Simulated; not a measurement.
Molecular dynamics, with input and output: TaHSOF2

TaHSOF2, computed with RKS PBE-d4/def2-SVP.

The geometry comes from this level: PBE0-D4/def2-TZVP. Figures and captions count atoms from 1; the log counts them from 0 in places.

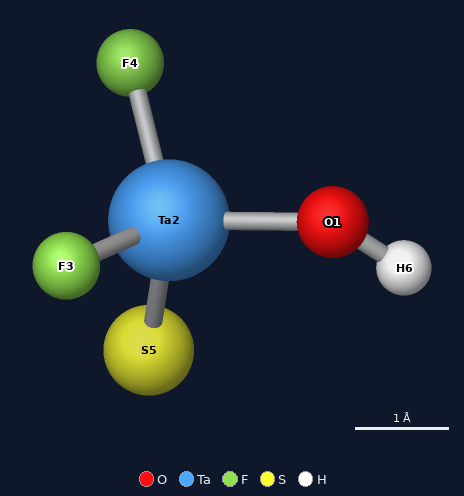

The starting structure (ball-and-stick view, seen at a tilt; atoms are numbered from 1 in the order of the input). Sticks mark near contacts. Bond lengths as drawn: F–Ta 1.87 Å, H–O 0.96 Å, O–Ta 1.87 Å and S–Ta 2.16 Å.

Input:
```yaml
crystal:
  periodic: [false, false, false]
  atoms:
    - {symbol: O, position_ang: [-1.047537, 0.410149, 0.926857]}
    - {symbol: Ta, position_ang: [0.286024, -0.319742, -0.168078]}
    - {symbol: F, position_ang: [1.717956, -0.868690, 0.894373]}
    - {symbol: F, position_ang: [-0.424688, -1.755588, -1.124013]}
    - {symbol: S, position_ang: [0.961249, 1.191167, -1.548781]}
    - {symbol: H, position_ang: [-1.450905, 1.278605, 0.973442]}
basis:
  gaussian: {orbitals: def2-SVP}
hamiltonian: {xc: {name: PBE}, dispersion: d4}
md: {timestep: 2 fs, n_steps: 30, ensemble: nvt_langevin, temperature: 1500, initial_velocities: maxwell_boltzmann, friction: 0.01, seed: 36}
```

Hardware: 4 threads of Arm Neoverse N1, 15 GiB of memory available, shared host.

Run as:
```bash
dft run in.yaml --threads 4 --pin off --events-out ev --progress --plain --max-ram 10444MiB
```

The program's output:
```
Functional definition: PBE
  name "PBE"
  cite "Perdew, Burke & Ernzerhof, Phys. Rev. Lett. 77, 3865 (1996) doi:10.1103/PhysRevLett.77.3865"
  parent pbe
  parameter kappa = 0.804
  parameter beta = 0.06672455060314922
  exchange = pbe_x(kappa = kappa, mu = beta*pi^2/3)
  correlation = pbe_c(beta = beta)
1006 factors; their error is unknown
mean field evaluation 1: about -19862.2350 eV, gradient 7.2e1 eV
mean field evaluation 2: about -19759.1192 eV, gradient 2.3e2 eV
mean field evaluation 4: about -19868.9281 eV, gradient 3.1e1 eV
mean field evaluation 8: about -19871.2731 eV, gradient 3.9e-1 eV
mean field evaluation 16: about -19871.2077 eV, gradient 1.8e-4 eV
mean field -19871.20767250 eV, -730.2534127760 hartree, gradient 5.8e-5 eV, S^2 0.000000; 0 other end points of the search recorded, 0 dependent functions left out
the calculation of the forces begins
reference -19871.20773188 eV, -730.2534149582 hartree; 28, 28 occupied and 69, 69 virtual orbitals, 1006 factors
md step     0: t =     0.00 fs  T =  1250.0 K  F+E_penalty+E_count = -19871.35189722 eV  E_kin = 0.969450 eV  (29 SCF iters)
these checks for a lower state are left out or cut short: starts, cluster_reference, orbital_swaps, neighbouring_geometries, increment
1006 factors; their error is unknown
mean field -19871.09212942 eV, -730.2491666463 hartree, gradient 1.7e-5 eV, S^2 0.000000; 0 other end points of the search recorded, 0 dependent functions left out
the calculation of the forces begins
reference -19871.09218803 eV, -730.2491687999 hartree; 28, 28 occupied and 69, 69 virtual orbitals, 1006 factors
md step     1: t =     2.00 fs  T =  1010.8 K  F+E_penalty+E_count = -19871.23527785 eV  E_kin = 0.783901 eV  (37 SCF iters, 7 dispersion substeps)
[... from here on the SCF iterations and repeated set-up lines of each step are left out, up to the last step ...]
md step     2: t =     4.00 fs  T =   905.1 K  F+E_penalty+E_count = -19871.16065103 eV  E_kin = 0.701987 eV  (37 SCF iters, 7 dispersion substeps)
md step     3: t =     6.00 fs  T =   839.9 K  F+E_penalty+E_count = -19871.17275685 eV  E_kin = 0.651383 eV  (37 SCF iters, 7 dispersion substeps)
md step     4: t =     8.00 fs  T =   604.6 K  F+E_penalty+E_count = -19870.89225579 eV  E_kin = 0.468906 eV  (37 SCF iters, 7 dispersion substeps)
md step     5: t =    10.00 fs  T =   600.6 K  F+E_penalty+E_count = -19870.90256396 eV  E_kin = 0.465787 eV  (32 SCF iters, 7 dispersion substeps)
md step     6: t =    12.00 fs  T =   400.3 K  F+E_penalty+E_count = -19870.70470357 eV  E_kin = 0.310470 eV  (31 SCF iters, 7 dispersion substeps)
md step     7: t =    14.00 fs  T =   635.3 K  F+E_penalty+E_count = -19871.02528156 eV  E_kin = 0.492711 eV  (32 SCF iters, 7 dispersion substeps)
md step     8: t =    16.00 fs  T =   527.9 K  F+E_penalty+E_count = -19870.59904296 eV  E_kin = 0.409440 eV  (32 SCF iters, 7 dispersion substeps)
md step     9: t =    18.00 fs  T =  1010.6 K  F+E_penalty+E_count = -19870.73856177 eV  E_kin = 0.783785 eV  (37 SCF iters, 7 dispersion substeps)
md step    10: t =    20.00 fs  T =   748.5 K  F+E_penalty+E_count = -19870.38293048 eV  E_kin = 0.580497 eV  (33 SCF iters, 7 dispersion substeps)
md step    11: t =    22.00 fs  T =  1482.7 K  F+E_penalty+E_count = -19871.04527725 eV  E_kin = 1.149925 eV  (38 SCF iters, 7 dispersion substeps)
md step    12: t =    24.00 fs  T =  1236.6 K  F+E_penalty+E_count = -19869.64310230 eV  E_kin = 0.959090 eV  (36 SCF iters, 7 dispersion substeps)
md step    13: t =    26.00 fs  T =  3819.6 K  F+E_penalty+E_count = -19869.58601312 eV  E_kin = 2.962357 eV  (37 SCF iters, 7 dispersion substeps)
md step    14: t =    28.00 fs  T =  1555.2 K  F+E_penalty+E_count = -19868.00812740 eV  E_kin = 1.206141 eV  (48 SCF iters, 11 dispersion substeps)
md step    15: t =    30.00 fs  T =   893.2 K  F+E_penalty+E_count = -19867.49621726 eV  E_kin = 0.692733 eV  (43 SCF iters, 11 dispersion substeps)
md step    16: t =    32.00 fs  T =   752.1 K  F+E_penalty+E_count = -19867.44618023 eV  E_kin = 0.583334 eV  (81 SCF iters, 11 dispersion substeps)
md step    17: t =    34.00 fs  T =  1522.1 K  F+E_penalty+E_count = -19867.85160047 eV  E_kin = 1.180463 eV  (42 SCF iters, 11 dispersion substeps)
md step    18: t =    36.00 fs  T =  3215.0 K  F+E_penalty+E_count = -19869.11351336 eV  E_kin = 2.493407 eV  (39 SCF iters, 11 dispersion substeps)
md step    19: t =    38.00 fs  T =  3643.4 K  F+E_penalty+E_count = -19870.78560499 eV  E_kin = 2.825650 eV  (36 SCF iters, 11 dispersion substeps)
md step    20: t =    40.00 fs  T = 12145.1 K  F+E_penalty+E_count = -19865.98496722 eV  E_kin = 9.419259 eV  (37 SCF iters, 11 dispersion substeps)
md step    21: t =    42.00 fs  T = 47919.7 K  F+E_penalty+E_count = -19866.00384093 eV  E_kin = 37.164580 eV  (92 SCF iters, 17 dispersion substeps)
md step    22: t =    44.00 fs  T = 45100.6 K  F+E_penalty+E_count = -19865.31418611 eV  E_kin = 34.978208 eV  (53 SCF iters, 27 dispersion substeps)
md step    23: t =    46.00 fs  T = 43391.4 K  F+E_penalty+E_count = -19865.23519145 eV  E_kin = 33.652629 eV  (46 SCF iters, 27 dispersion substeps)
md step    24: t =    48.00 fs  T = 41760.8 K  F+E_penalty+E_count = -19865.14684639 eV  E_kin = 32.388007 eV  (47 SCF iters, 27 dispersion substeps)
md step    25: t =    50.00 fs  T = 41182.1 K  F+E_penalty+E_count = -19865.02716388 eV  E_kin = 31.939151 eV  (47 SCF iters, 27 dispersion substeps)
md step    26: t =    52.00 fs  T = 39476.3 K  F+E_penalty+E_count = -19864.89297290 eV  E_kin = 30.616233 eV  (48 SCF iters, 27 dispersion substeps)
md step    27: t =    54.00 fs  T = 38274.8 K  F+E_penalty+E_count = -19864.75459524 eV  E_kin = 29.684438 eV  (48 SCF iters, 27 dispersion substeps)
md step    28: t =    56.00 fs  T = 36612.2 K  F+E_penalty+E_count = -19864.62035311 eV  E_kin = 28.394988 eV  (51 SCF iters, 27 dispersion substeps)
md step    29: t =    58.00 fs  T = 35166.4 K  F+E_penalty+E_count = -19864.49056696 eV  E_kin = 27.273632 eV  (50 SCF iters, 27 dispersion substeps)
these checks for a lower state are left out or cut short: starts, cluster_reference, orbital_swaps, neighbouring_geometries, increment
1006 factors; their error is unknown
mean field -19864.23410107 eV, -729.9971387529 hartree, gradient 1.5e-5 eV, S^2 0.000000; 0 other end points of the search recorded, 0 dependent functions left out
the calculation of the forces begins
reference -19864.23417633 eV, -729.9971415185 hartree; 28, 28 occupied and 69, 69 virtual orbitals, 1006 factors
1006 factors; their error is unknown
mean field evaluation 320: about -19863.7056 eV, gradient 1.5e0 eV
mean field evaluation 352: about -19857.5385 eV, gradient 2.2e1 eV
mean field -19864.23410107 eV, -729.9971387529 hartree, gradient 1.6e-5 eV, S^2 0.000000; 6 other end points of the search recorded, 0 dependent functions left out
the calculation of the forces begins
reference -19864.23417633 eV, -729.9971415185 hartree; 28, 28 occupied and 69, 69 virtual orbitals, 1006 factors
md step    30: t =    60.00 fs  T = 34390.9 K  F+E_penalty+E_count = -19864.36236622 eV  E_kin = 26.672223 eV  (256 SCF iters, 27 dispersion substeps)
```

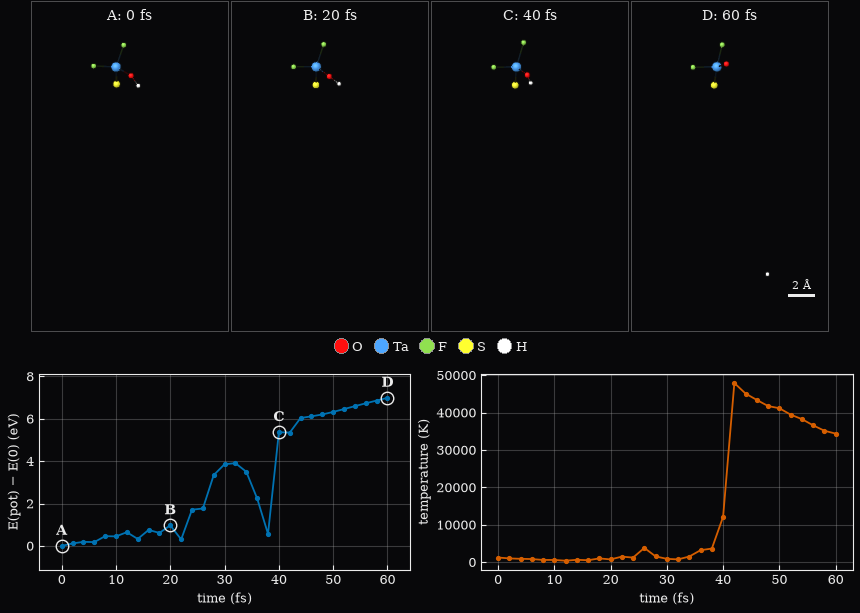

Frames of the molecular dynamics (ball-and-stick, seen at a tilt) above the curves, on which the letters mark them. The trajectory kept here has 31 frames over 60 fs. The temperature starts at 1250 K, ranges from 400 to 47920 K and averages 26590 K over the second half. The potential energy ends 6.990 eV above its first value. After an unweighted best fit of the last frame on the first, the root-mean-square displacement is 5.39 Å, and H6 has moved furthest (11.86 Å).

```
Total energy: -19864.36244148 eV, -730.0018551758 hartree
Atom 0 at    -1.268487    -0.753539     0.718105 Å, force     0.870643     2.117032    -1.043057 eV/Å
Atom 1 at     0.183543    -0.353161    -0.312823 Å, force    -0.886700    -0.483527     4.916595 eV/Å
Atom 2 at     1.568144    -0.494280     0.975832 Å, force    -0.356573    -0.181605    -0.399695 eV/Å
Atom 3 at     0.035308    -1.955844    -1.095362 Å, force     0.584395    -2.759874    -2.405835 eV/Å
Atom 4 at     1.204159     1.281559    -1.477322 Å, force    -0.211810     1.308141    -1.068044 eV/Å
Atom 5 at    -4.636365    15.379090     2.322428 Å, force     0.000045    -0.000168     0.000036 eV/Å
Dipole moment:    -0.324118     1.189848    -0.107350 e Å
```

Trajectory as extended XYZ (Å, eV, eV/Å), 15 of the 31 frames kept, from step=0 to step=30:
```
6
Properties=species:S:1:pos:R:3:forces:R:3 step=0 time_fs=0.0 energy=-19871.35190 temperature=1250.0
O    -1.0475    0.4101    0.9269   -0.1148  -0.3178   0.2615
Ta    0.2860   -0.3197   -0.1681   -0.0596  -0.2849   0.1884
F     1.7180   -0.8687    0.8944    0.5915  -0.1398   0.3781
F    -0.4247   -1.7556   -1.1240   -0.2729  -0.4975  -0.4362
S     0.9612    1.1912   -1.5488    0.2248   0.5430  -0.4772
H    -1.4509    1.2786    0.9734   -0.3690   0.6970   0.0854
6
Properties=species:S:1:pos:R:3:forces:R:3 step=2 time_fs=4.0 energy=-19871.16065 temperature=905.1
O    -1.0835    0.4098    0.9679   -0.7329   1.5687   0.0423
Ta    0.2858   -0.3246   -0.1783   -1.2156   2.1656   1.6155
F     1.6933   -0.8645    0.8970    0.9130  -0.3114   0.5558
F    -0.4022   -1.7352   -1.1182   -0.6867  -1.4459  -1.1333
S     0.9929    1.2138   -1.5354    0.1285   0.1653  -0.2919
H    -1.6409    1.2554    1.2047    1.5937  -2.1423  -0.7884
6
Properties=species:S:1:pos:R:3:forces:R:3 step=4 time_fs=8.0 energy=-19870.89226 temperature=604.6
O    -1.1195    0.4198    1.0001    4.9295  -5.1039  -3.2252
Ta    0.2850   -0.3275   -0.1878   -2.1173   3.4324   2.1042
F     1.6802   -0.8365    0.8990    1.1108  -0.4472   0.6820
F    -0.3971   -1.7331   -1.1285   -0.6758  -1.5734  -1.2627
S     1.0282    1.2413   -1.5235   -0.1033  -0.3285   0.0387
H    -1.6597    1.0565    1.3070   -3.1439   4.0206   1.6631
6
Properties=species:S:1:pos:R:3:forces:R:3 step=6 time_fs=12.0 energy=-19870.70470 temperature=400.3
O    -1.1143    0.4160    1.0154   -1.0083   1.2841   0.2954
Ta    0.2806   -0.3266   -0.1946   -2.1698   3.7989   2.1460
F     1.6739   -0.8106    0.9035    1.1160  -0.5015   0.7029
F    -0.3884   -1.7416   -1.1367   -0.6254  -1.5292  -1.2486
S     1.0556    1.2607   -1.5079   -0.2194  -0.5258   0.1151
H    -1.8238    1.1164    1.4706    2.9069  -2.5266  -2.0108
6
Properties=species:S:1:pos:R:3:forces:R:3 step=9 time_fs=18.0 energy=-19870.73856 temperature=1010.6
O    -1.0893    0.4048    1.0157   -1.7907   1.1793   0.7010
Ta    0.2688   -0.3170   -0.2015   -1.4736   2.5978   1.7559
F     1.6626   -0.7859    0.9360    0.5306  -0.3192   0.2532
F    -0.3617   -1.7762   -1.1667   -0.2177  -0.6209  -0.6614
S     1.0878    1.2827   -1.4860   -0.3756  -0.6482   0.2082
H    -1.8825    0.9897    1.5199    3.3271  -2.1888  -2.2569
6
Properties=species:S:1:pos:R:3:forces:R:3 step=11 time_fs=22.0 energy=-19871.04528 temperature=1482.7
O    -1.0739    0.3802    1.0037   -1.2531   0.6156   0.2313
Ta    0.2590   -0.3098   -0.2092   -0.7789   1.0887   0.9978
F     1.6534   -0.7632    0.9622    0.0718  -0.1678  -0.1189
F    -0.3506   -1.8221   -1.1954    0.1927   0.4529   0.0381
S     1.1069    1.2958   -1.4771   -0.5156  -0.7201   0.3104
H    -1.8524    0.8970    1.4631    2.2831  -1.2694  -1.4588
6
Properties=species:S:1:pos:R:3:forces:R:3 step=13 time_fs=26.0 energy=-19869.58601 temperature=3819.6
O    -1.0444    0.3384    0.9682   -4.6590   2.3271   2.0763
Ta    0.2492   -0.3009   -0.2209    0.1881  -0.4105  -0.2436
F     1.6393   -0.7371    0.9776   -0.1288  -0.1023  -0.2737
F    -0.3300   -1.8710   -1.2338    0.4491   1.3338   0.6352
S     1.1196    1.3052   -1.4762   -0.5408  -0.6287   0.2662
H    -2.0907    0.9608    1.4898    4.6914  -2.5195  -2.4605
6
Properties=species:S:1:pos:R:3:forces:R:3 step=15 time_fs=30.0 energy=-19867.49622 temperature=893.2
O    -1.0118    0.2936    0.9188   -3.2601   1.3708   1.3188
Ta    0.2416   -0.2951   -0.2354    0.2842  -1.6937  -0.5416
F     1.6157   -0.7043    0.9837   -0.0011  -0.1521  -0.1938
F    -0.3074   -1.9179   -1.2520    0.5272   1.8126   0.9509
S     1.1314    1.3083   -1.4757   -0.2017   0.0414  -0.2637
H    -2.4032    1.1604    1.5501    2.6515  -1.3790  -1.2706
6
Properties=species:S:1:pos:R:3:forces:R:3 step=17 time_fs=34.0 energy=-19867.85160 temperature=1522.1
O    -1.0283    0.2614    0.8821   -4.5803   2.5007   2.1583
Ta    0.2338   -0.2939   -0.2462    1.0155  -2.3822  -1.9925
F     1.5929   -0.6739    0.9746    0.3103  -0.2553   0.1391
F    -0.2846   -1.9594   -1.2660    0.5794   2.1746   1.1421
S     1.1397    1.3068   -1.4784   -0.3419  -0.0536  -0.1406
H    -2.2747    1.1883    1.4050    3.0169  -1.9841  -1.3063
6
Properties=species:S:1:pos:R:3:forces:R:3 step=19 time_fs=38.0 energy=-19870.78561 temperature=3643.4
O    -1.0935    0.2383    0.8632    0.1678  -1.7150   0.2206
Ta    0.2252   -0.2975   -0.2561    1.7522  -2.6425  -3.4095
F     1.5729   -0.6422    0.9539    0.6909  -0.3820   0.6086
F    -0.2492   -1.9870   -1.2674    0.5645   2.3216   1.1653
S     1.1513    1.3052   -1.4794   -0.8343  -0.5099   0.3626
H    -1.6469    0.9280    1.0816   -2.3411   2.9278   1.0525
6
Properties=species:S:1:pos:R:3:forces:R:3 step=21 time_fs=42.0 energy=-19866.00384 temperature=47919.7
O    -1.1321    0.1022    0.8378   -0.6371   1.9156  -0.1995
Ta    0.2175   -0.3050   -0.2671   -0.9480  -3.0631  -0.9126
F     1.5613   -0.6096    0.9465    1.0116  -0.4541   0.8434
F    -0.2052   -1.9951   -1.2489    0.4630   1.9779   0.9312
S     1.1590    1.2963   -1.4712    0.0278   0.7904  -0.7472
H    -1.6769    2.4642    1.0573    0.0827  -1.1669   0.0847
6
Properties=species:S:1:pos:R:3:forces:R:3 step=24 time_fs=48.0 energy=-19865.14685 temperature=41760.8
O    -1.1488   -0.2218    0.7902   -1.3197   1.1654   0.3818
Ta    0.2087   -0.3183   -0.2858   -0.0674  -3.6012   0.9500
F     1.5701   -0.5664    0.9520    0.6560  -0.3386   0.4326
F    -0.1205   -1.9726   -1.1854    0.2804   0.5088  -0.1799
S     1.1672    1.2769   -1.4647    0.4509   2.2663  -1.5853
H    -2.6279    6.9865    1.4686   -0.0002  -0.0007   0.0008
6
Properties=species:S:1:pos:R:3:forces:R:3 step=26 time_fs=52.0 energy=-19864.89297 temperature=39476.3
O    -1.1723   -0.4205    0.7708   -1.2911   1.3178   0.3560
Ta    0.2007   -0.3310   -0.2972    0.5988  -2.2404   2.6247
F     1.5788   -0.5463    0.9666    0.1039  -0.2284  -0.0925
F    -0.0713   -1.9499   -1.1397    0.2037  -1.1042  -1.2564
S     1.1766    1.2668   -1.4641    0.3847   2.2556  -1.6320
H    -3.3023    9.8745    1.7815    0.0001  -0.0005   0.0001
6
Properties=species:S:1:pos:R:3:forces:R:3 step=28 time_fs=56.0 energy=-19864.62035 temperature=36612.2
O    -1.2232   -0.5966    0.7447   -0.1627   1.6321  -0.4136
Ta    0.1922   -0.3425   -0.3068   -0.0756  -0.9918   4.2709
F     1.5787   -0.5236    0.9726   -0.2334  -0.1805  -0.3459
F    -0.0126   -1.9455   -1.1089    0.3241  -2.3471  -2.0757
S     1.1889    1.2701   -1.4652    0.1475   1.8877  -1.4358
H    -3.9760   12.6739    2.0480    0.0001  -0.0003   0.0001
6
Properties=species:S:1:pos:R:3:forces:R:3 step=30 time_fs=60.0 energy=-19864.36237 temperature=34390.9
O    -1.2685   -0.7535    0.7181    0.8706   2.1170  -1.0431
Ta    0.1835   -0.3532   -0.3128   -0.8867  -0.4835   4.9166
F     1.5681   -0.4943    0.9758   -0.3566  -0.1816  -0.3997
F     0.0353   -1.9558   -1.0954    0.5844  -2.7599  -2.4058
S     1.2042    1.2816   -1.4773   -0.2118   1.3081  -1.0680
H    -4.6364   15.3791    2.3224    0.0000  -0.0002   0.0000
```

Summary:

| quantity | value |
| --- | --- |
| outcome | finished |
| mean temperature over the second half | 26590 K |
| trajectory | 30 steps, 60 fs |
| ensemble | nvt_langevin |
| temperature in the input | 1500 K |
| time step | 2 fs |
| potential energy (last step) | −19864.3624 eV |
| mean-field energy (last step) | −19864.2342 eV |
| dispersion energy (last step) | −0.1283 eV |
| SCF solution under orbital rotations (last step) | stable |
| largest force (length of the vector) (last step) | 5.019 eV/Å |
| dipole moment (last step) | 5.95 D |
| wall time | 61 s (CPU time 3.8 min) |
| peak memory | 0.18 GiB |

Remarks:

So short a trajectory is not equilibrated. The logged temperature at the start can lie below the typed one, since it is counted over all degrees of freedom. The temperature stays far from the 1500 K of the thermostat over the second half: the run isn't equilibrated. The integration failed: the conserved energy drifts or the temperature runs away, so the later frames and the averages aren't results; the time step is too long for this system.
